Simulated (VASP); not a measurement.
Geometry relaxation of LaC2 (part 1 of 3)

System: LaC2 (I4/mmm, 3 atoms in the cell).
Method: Kohn-Sham DFT of a periodic cell, LDA, VASP PAW LDA potentials, recommended, no spin polarisation (VASP 6.6.1).

The structure derives from an entry of the Crystallography Open Database.

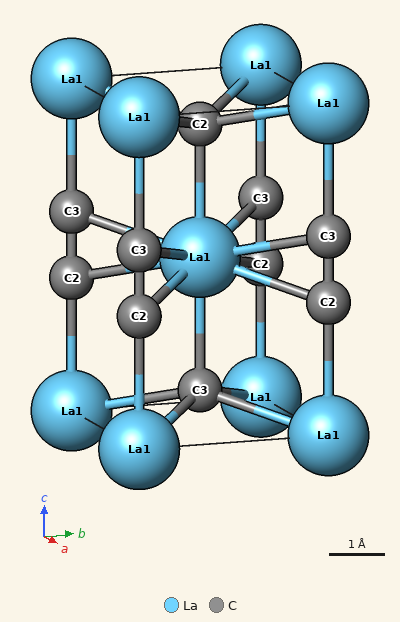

Fig. 1: The structure as given in the input (ball-and-stick view of the cell 2 times as large as that of the calculation, set on its symmetry axes, seen slightly off an axis; atoms are numbered from 1 in the order of the input).

### INCAR
```
SYSTEM = LaC2
  PREC = Accurate
  ENCUT = 350
  EDIFF = 1E-7
  ISMEAR = 0
  SIGMA = 0.1
  LREAL = .FALSE.
  LASPH = .TRUE.
  NELM = 80
  ALGO = Normal
  ISIF = 4
  LWAVE = .FALSE.
  LCHARG = .FALSE.
  GGA = CA
  IBRION = 2
  NSW = 80
  EDIFFG = -0.002
```

### KPOINTS
```
Automatic mesh
0
G
  8 8 8
  0 0 0
```

### POSCAR
```
LaC2                                    
1.0
   -1.8538719949      1.8538719949      3.1291294840
    1.8538719949     -1.8538719949      3.1291294840
    1.8538719949      1.8538719949     -3.1291294840
  La              C             
     1     2
Direct
     0.0000000000000000    0.0000000000000000    0.0000000000000000
     0.4004026091930131    0.4004026091930131    0.0000000000000000
     0.5995973908069868    0.5995973908069868    1.0000000000000000
```

Command:
```bash
cat potpaw_LDA.64/La/POTCAR potpaw_LDA.64/C/POTCAR > POTCAR
mpirun -np 1 vasp_std > vasp.out
```

### OSZICAR
```
N       E                     dE             d eps       ncg     rms          rms(c)
DAV:   1     0.140456973089E+03    0.14046E+03   -0.55810E+03  1550   0.146E+03
DAV:   2     0.551021824277E+00   -0.13991E+03   -0.13769E+03  2216   0.287E+02
DAV:   3    -0.268591863351E+02   -0.27410E+02   -0.26408E+02  2628   0.122E+02
DAV:   4    -0.288646827588E+02   -0.20055E+01   -0.19942E+01  2469   0.354E+01
DAV:   5    -0.289874269262E+02   -0.12274E+00   -0.12238E+00  2496   0.806E+00    0.930E+00
DAV:   6    -0.260322327985E+02    0.29552E+01   -0.10774E+01  2363   0.240E+01    0.440E+00
DAV:   7    -0.259082233099E+02    0.12401E+00   -0.12399E+00  2415   0.861E+00    0.229E+00
DAV:   8    -0.258859419407E+02    0.22281E-01   -0.21525E-01  2603   0.548E+00    0.493E-01
DAV:   9    -0.258813617441E+02    0.45802E-02   -0.37943E-02  2670   0.187E+00    0.141E-01
DAV:  10    -0.258812202313E+02    0.14151E-03   -0.26378E-03  2407   0.459E-01    0.390E-02
DAV:  11    -0.258812313953E+02   -0.11164E-04   -0.19759E-04  2620   0.118E-01    0.232E-02
DAV:  12    -0.258812341076E+02   -0.27124E-05   -0.26030E-05  2566   0.599E-02    0.636E-03
DAV:  13    -0.258812338710E+02    0.23668E-06   -0.30086E-06  2672   0.203E-02    0.135E-03
DAV:  14    -0.258812338685E+02    0.24495E-08   -0.50667E-07  2245   0.666E-03
   1 F= -.25881234E+02 E0= -.25879225E+02  d E =-.258812E+02
       N       E                     dE             d eps       ncg     rms          rms(c)
DAV:   1    -0.252192035531E+02    0.66203E+00   -0.98479E+01  1557   0.130E+02    0.465E+00
DAV:   2    -0.248233884232E+02    0.39582E+00   -0.48487E+00  2528   0.291E+01    0.270E+00
DAV:   3    -0.246844181762E+02    0.13897E+00   -0.70684E-01  2341   0.841E+00    0.119E+00
DAV:   4    -0.246715485565E+02    0.12870E-01   -0.12172E-01  2519   0.371E+00    0.595E-01
DAV:   5    -0.246674426858E+02    0.41059E-02   -0.11585E-02  2330   0.120E+00    0.150E-01
DAV:   6    -0.246674022201E+02    0.40466E-04   -0.49393E-03  2506   0.709E-01    0.770E-02
DAV:   7    -0.246673103222E+02    0.91898E-04   -0.42604E-04  2547   0.195E-01    0.255E-02
DAV:   8    -0.246672998702E+02    0.10452E-04   -0.71193E-05  2546   0.798E-02    0.759E-03
DAV:   9    -0.246672995870E+02    0.28319E-06   -0.70282E-06  2694   0.254E-02    0.170E-03
DAV:  10    -0.246672995664E+02    0.20587E-07   -0.31793E-07  1793   0.673E-03
   2 F= -.24667300E+02 E0= -.24665398E+02  d E =0.121393E+01
       N       E                     dE             d eps       ncg     rms          rms(c)
DAV:   1    -0.262144921817E+02   -0.15472E+01   -0.66411E+01  1539   0.112E+02    0.392E+00
DAV:   2    -0.260852142322E+02    0.12928E+00   -0.32123E+00  2464   0.260E+01    0.227E+00
DAV:   3    -0.259726033781E+02    0.11261E+00   -0.16913E+00  2393   0.125E+01    0.115E+00
DAV:   4    -0.259247521541E+02    0.47851E-01   -0.25599E-01  2513   0.536E+00    0.471E-01
DAV:   5    -0.259203596945E+02    0.43925E-02   -0.36868E-02  2576   0.176E+00    0.114E-01
DAV:   6    -0.259203188758E+02    0.40819E-04   -0.17981E-03  2388   0.392E-01    0.698E-02
DAV:   7    -0.259202947974E+02    0.24078E-04   -0.22699E-04  2742   0.203E-01    0.127E-02
DAV:   8    -0.259202919961E+02    0.28013E-05   -0.21618E-05  2412   0.377E-02    0.426E-03
DAV:   9    -0.259202919258E+02    0.70301E-07   -0.26853E-06  2188   0.125E-02    0.120E-03
DAV:  10    -0.259202919006E+02    0.25169E-07   -0.35667E-07  1928   0.660E-03
   3 F= -.25920292E+02 E0= -.25918484E+02  d E =-.390580E-01
       N       E                     dE             d eps       ncg     rms          rms(c)
DAV:   1    -0.259235666453E+02   -0.32747E-02   -0.70657E-02  1534   0.356E+00    0.135E-01
DAV:   2    -0.259232913352E+02    0.27531E-03   -0.33072E-03  2514   0.804E-01    0.801E-02
DAV:   3    -0.259231674350E+02    0.12390E-03   -0.14247E-03  2360   0.356E-01    0.340E-02
DAV:   4    -0.259231348497E+02    0.32585E-04   -0.27585E-04  2506   0.168E-01    0.202E-02
DAV:   5    -0.259231316797E+02    0.31700E-05   -0.18628E-05  2529   0.492E-02    0.367E-03
DAV:   6    -0.259231316133E+02    0.66328E-07   -0.11641E-06  2398   0.120E-02    0.188E-03
DAV:   7    -0.259231315983E+02    0.15012E-07   -0.13125E-07  1527   0.574E-03
   4 F= -.25923132E+02 E0= -.25921284E+02  d E =-.418977E-01
       N       E                     dE             d eps       ncg     rms          rms(c)
DAV:   1    -0.259233971076E+02   -0.26549E-03   -0.84009E-03  1539   0.123E+00    0.468E-02
DAV:   2    -0.259233644885E+02    0.32619E-04   -0.39440E-04  2522   0.278E-01    0.278E-02
DAV:   3    -0.259233497640E+02    0.14724E-04   -0.17046E-04  2360   0.124E-01    0.118E-02
DAV:   4    -0.259233458642E+02    0.38998E-05   -0.32998E-05  2496   0.582E-02    0.705E-03
DAV:   5    -0.259233454771E+02    0.38710E-06   -0.22263E-06  2495   0.171E-02    0.128E-03
DAV:   6    -0.259233454651E+02    0.11992E-07   -0.10435E-07  1405   0.422E-03
   5 F= -.25923345E+02 E0= -.25921485E+02  d E =-.421116E-01
       N       E                     dE             d eps       ncg     rms          rms(c)
DAV:   1    -0.259370705823E+02   -0.13725E-01   -0.80209E-01  2145   0.168E+01    0.476E-01
DAV:   2    -0.259281306896E+02    0.89399E-02   -0.26094E-02  2380   0.204E+00    0.244E-01
DAV:   3    -0.259248588318E+02    0.32719E-02   -0.11260E-02  2527   0.128E+00    0.615E-02
DAV:   4    -0.259248399453E+02    0.18887E-04   -0.40945E-04  2365   0.232E-01    0.314E-02
DAV:   5    -0.259248315139E+02    0.84314E-05   -0.38038E-05  2176   0.535E-02    0.744E-03
DAV:   6    -0.259248307255E+02    0.78839E-06   -0.71121E-06  2683   0.379E-02    0.192E-03
DAV:   7    -0.259248307276E+02   -0.20757E-08   -0.44322E-07  1988   0.673E-03
   6 F= -.25924831E+02 E0= -.25922796E+02  d E =-.148526E-02
       N       E                     dE             d eps       ncg     rms          rms(c)
DAV:   1    -0.259273720885E+02   -0.25414E-02   -0.11274E-01  2138   0.632E+00    0.179E-01
DAV:   2    -0.259261095364E+02    0.12626E-02   -0.37030E-03  2415   0.761E-01    0.911E-02
DAV:   3    -0.259256542092E+02    0.45533E-03   -0.15356E-03  2525   0.472E-01    0.226E-02
DAV:   4    -0.259256520966E+02    0.21127E-05   -0.53619E-05  2356   0.810E-02    0.117E-02
DAV:   5    -0.259256509476E+02    0.11489E-05   -0.50110E-06  2208   0.191E-02    0.259E-03
DAV:   6    -0.259256508542E+02    0.93426E-07   -0.86450E-07  2461   0.130E-02
   7 F= -.25925651E+02 E0= -.25923696E+02  d E =-.230539E-02
       N       E                     dE             d eps       ncg     rms          rms(c)
DAV:   1    -0.259253844532E+02    0.26649E-03   -0.26158E-02  1539   0.185E+00    0.750E-02
DAV:   2    -0.259253139577E+02    0.70495E-04   -0.10308E-03  2379   0.414E-01    0.456E-02
DAV:   3    -0.259252805128E+02    0.33445E-04   -0.48996E-04  2356   0.198E-01    0.199E-02
DAV:   4    -0.259252688141E+02    0.11699E-04   -0.11021E-04  2480   0.101E-01    0.123E-02
DAV:   5    -0.259252676331E+02    0.11810E-05   -0.62206E-06  2213   0.290E-02    0.177E-03
DAV:   6    -0.259252676266E+02    0.64126E-08   -0.54680E-07  2110   0.902E-03
   8 F= -.25925268E+02 E0= -.25923297E+02  d E =0.383228E-03
       N       E                     dE             d eps       ncg     rms          rms(c)
DAV:   1    -0.259257507028E+02   -0.48307E-03   -0.17396E-02  1539   0.151E+00    0.611E-02
DAV:   2    -0.259257022675E+02    0.48435E-04   -0.68519E-04  2379   0.338E-01    0.372E-02
DAV:   3    -0.259256800422E+02    0.22225E-04   -0.32251E-04  2351   0.161E-01    0.162E-02
DAV:   4    -0.259256724951E+02    0.75470E-05   -0.74277E-05  2468   0.823E-02    0.102E-02
DAV:   5    -0.259256716694E+02    0.82568E-06   -0.42339E-06  2101   0.240E-02    0.142E-03
DAV:   6    -0.259256716715E+02   -0.20466E-08   -0.36466E-07  1879   0.796E-03
   9 F= -.25925672E+02 E0= -.25923714E+02  d E =-.208173E-04
```

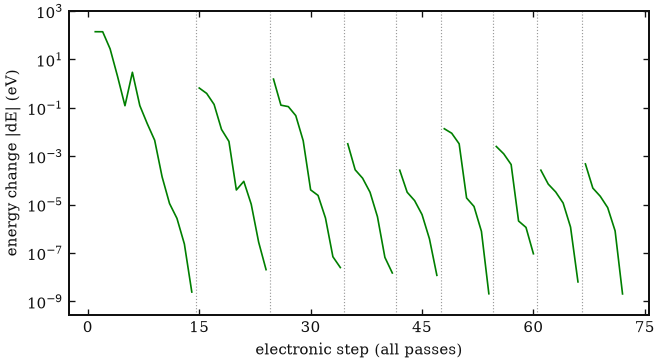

Fig. 2: Convergence of the self-consistent field: energy change |dE| against the electronic step. Each stretch between dotted lines is the SCF of one geometry step of a relaxation. The 9 ionic steps take 6 to 14 electronic steps each. The density is held fixed in the first few steps, and dE rises again when its update begins.

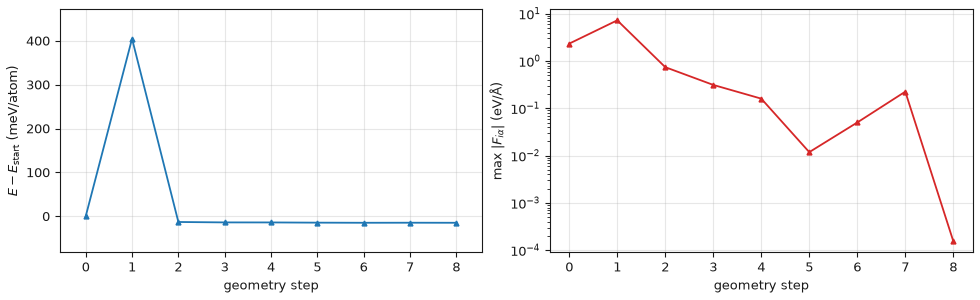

Fig. 3: Progress of the relaxation, step by step (steps are counted from 0).

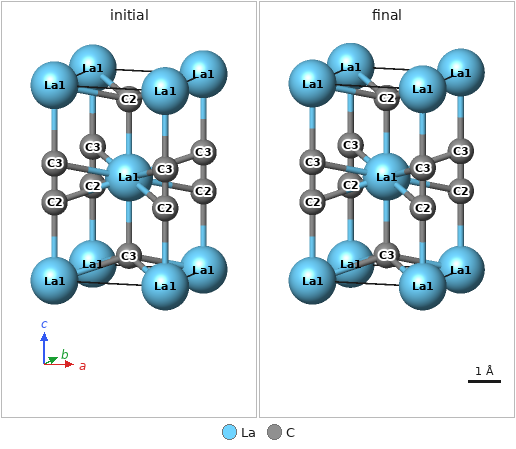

Fig. 4: Before (left) and after (right) the relaxation, at one scale (ball-and-stick view of the cell 2 times as large as that of the calculation, set on its symmetry axes, seen slightly off an axis). The largest moves relative to the cell, 0.012 Å, are those of C2 and C3. La stays in place. The drawn cell changes at constant volume: a = b 3.708 → 3.691 Å (−0.4 %), c 6.258 → 6.314 Å (+0.9 %). Distances before and after: C2–C3 1.247 → 1.282 Å, La1–C2 2.506 → 2.516 Å. The space group stays I4/mmm (No. 139). Over 8 geometry steps the energy falls by 14.8 meV per atom. Largest force component: 2.3 eV/Å at the start, 0.00016 eV/Å at the end. (Atoms are counted from 1 in the order of the input.)

### Parts of OUTCAR
```
SYSTEM = LaC2
   PREC = Accurate
   ENCUT = 350
   EDIFF = 1E-7
   ISMEAR = 0
   LREAL = .FALSE.
   LASPH = .TRUE.
   NELM = 80
   ISIF = 4
   GGA = CA
   IBRION = 2
   NSW = 80
   EDIFFG = -0.002

 ion  position               nearest neighbor table
   1  0.000  0.000  0.000-   2 2.51   3 2.51   3 2.69   2 2.69   3 2.69   3 2.69   3 2.69   2 2.69
                             2 2.69   2 2.69
   2  0.400  0.400  0.000-   3 1.25   1 2.51   1 2.69   1 2.69   1 2.69   1 2.69
   3  0.600  0.600  0.000-   2 1.25   1 2.51   1 2.69   1 2.69   1 2.69   1 2.69

  LATTYP: Found a body centered tetragonal cell.
 ALAT       =     3.7077439898
 C/A-ratio  =     1.6878886420

  Lattice vectors:

 A1 = (  -1.8538719949,   1.8538719949,   3.1291294840)
 A2 = (   1.8538719949,  -1.8538719949,   3.1291294840)
 A3 = (   1.8538719949,   1.8538719949,  -3.1291294840)

Analysis of symmetry for initial positions (statically):
=====================================================================
 Subroutine PRICEL returns:
 Original cell was already a primitive cell.

 Routine SETGRP: Setting up the symmetry group for a
 body centered tetragonal supercell.

 Subroutine GETGRP returns: Found 16 space group operations
 (whereof 16 operations were pure point group operations)
 out of a pool of 16 trial point group operations.

The static configuration has the point symmetry D_4h.

Analysis of symmetry for dynamics (positions and initial velocities):
=====================================================================
 Subroutine PRICEL returns:
 Original cell was already a primitive cell.

 Routine SETGRP: Setting up the symmetry group for a
 body centered tetragonal supercell.

 Subroutine GETGRP returns: Found 16 space group operations
 (whereof 16 operations were pure point group operations)
 out of a pool of 16 trial point group operations.

The dynamic configuration has the point symmetry D_4h.

 Subroutine INISYM returns: Found 16 space group operations
 (whereof 16 operations are pure point group operations),
 and found     1 'primitive' translations

----------------------------------------------------------------------------------------

                                     Primitive cell

  volume of cell :      43.0173

  direct lattice vectors                    reciprocal lattice vectors
    -1.853871995  1.853871995  3.129129484     0.000000000  0.269705784  0.159788849
     1.853871995 -1.853871995  3.129129484     0.269705784  0.000000000  0.159788849
     1.853871995  1.853871995 -3.129129484     0.269705784  0.269705784  0.000000000

  length of vectors
     4.082295197  4.082295197  4.082295197     0.313486342  0.313486342  0.381421578

  position of ions in fractional coordinates (direct lattice)
     0.000000000  0.000000000  0.000000000
     0.400402609  0.400402609  0.000000000
     0.599597391  0.599597391  0.000000000

  ion indices of the primitive-cell ions
   primitive index   ion index
                 1           1
                 2           2
                 3           3

----------------------------------------------------------------------------------------

 KPOINTS: Automatic mesh

Automatic generation of k-mesh.
 Grid dimensions read from file:
 generate k-points for:    8    8    8

 Generating k-lattice:

  Cartesian coordinates                     Fractional coordinates (reciprocal lattice)
     0.000000000  0.033713223  0.019973606     0.125000000  0.000000000 -0.000000000
     0.033713223  0.000000000  0.019973606     0.000000000  0.125000000 -0.000000000
     0.033713223  0.033713223  0.000000000     0.000000000  0.000000000  0.125000000

  Length of vectors
     0.039185793  0.039185793  0.047677697

  Shift w.r.t. Gamma in fractional coordinates (k-lattice)
     0.000000000  0.000000000  0.000000000

 Subroutine IBZKPT returns following result:
 ===========================================

 Found     59 irreducible k-points:
```

Time and hardware: the LDA cell relaxation behind this (3 atoms in its input) needed 2.2 min on one MPI rank of Intel Xeon Platinum 8259CL (Skylake/Cascade Lake). The host was shared, so the time is rough.
